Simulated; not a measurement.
# Formation energy of V_H in AlH₃

An H vacancy (V_H) in AlH₃ (Fd3̄m), in a supercell of 128 atoms, by r²SCAN, at geometries from PBEsol. Zero on the horizontal axis is the valence edge.

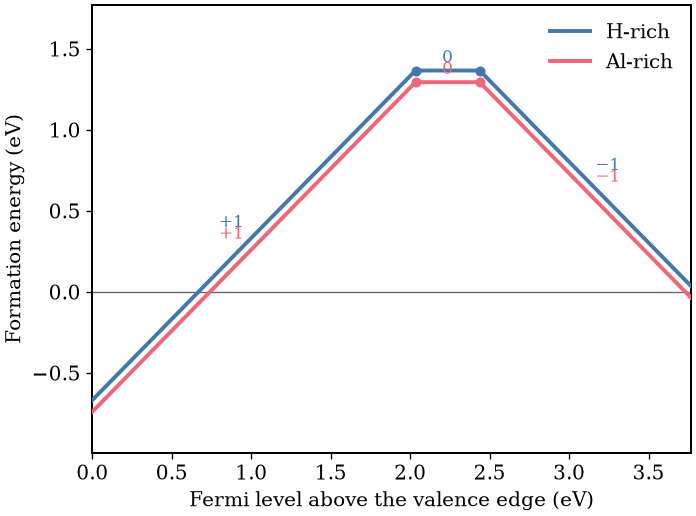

As the Fermi level rises through the gap, the lowest state goes +1 → 0 → −1. The transition levels are ε(+1/0) = 2.03 eV and ε(0/−1) = 2.44 eV, counted from the valence edge. Going from H-rich to Al-rich conditions lowers all formation energies by 0.07 eV and leaves the transition levels where they are. Under H-rich and Al-rich conditions the energy falls below zero for some positions of the Fermi level, where the crystal would take up the defect by itself. Each limit is set by that element alone; where another compound of these elements is stable, the true range is narrower. Charge states from +1 to −1 were run. Charged states carry corrections for the periodic images and the potential's zero, of up to 0.24 eV. The gap is 3.77 eV in r²SCAN, as a rule still less than the measured one. Whether AlH₃ takes this structure at room conditions isn't tested here.

Values given without a source come from calculations.

Wall times in the study that this comes from, which may hold more runs than are used here, all on 4 threads of Arm Neoverse V2, shared host:

| run | level | formula | atoms | charge | k-mesh | cutoff | wall time |
| --- | --- | --- | --- | --- | --- | --- | --- |
| SCF | r2SCAN | Al32H95 | 127 | -1 | 1×1×1 | 500 eV | 22 s |
| SCF and fields at the nuclei | r2SCAN, spin-polarised | Al32H95 | 127 | 0 | 1×1×1 | 500 eV | 83 s |
| SCF | r2SCAN | Al32H95 | 127 | +1 | 1×1×1 | 500 eV | 22 s |
| SCF and bands | r2SCAN | AlH3 | 16 | 0 | 2×2×2 | 500 eV | 4.5 s |
| place-levels (post-processing) | r2SCAN | Al32H95 | 127 | 0 | – | – | 0.24 s |

Each time is that of one step. Some steps read the files of earlier runs, which need not all be listed here.
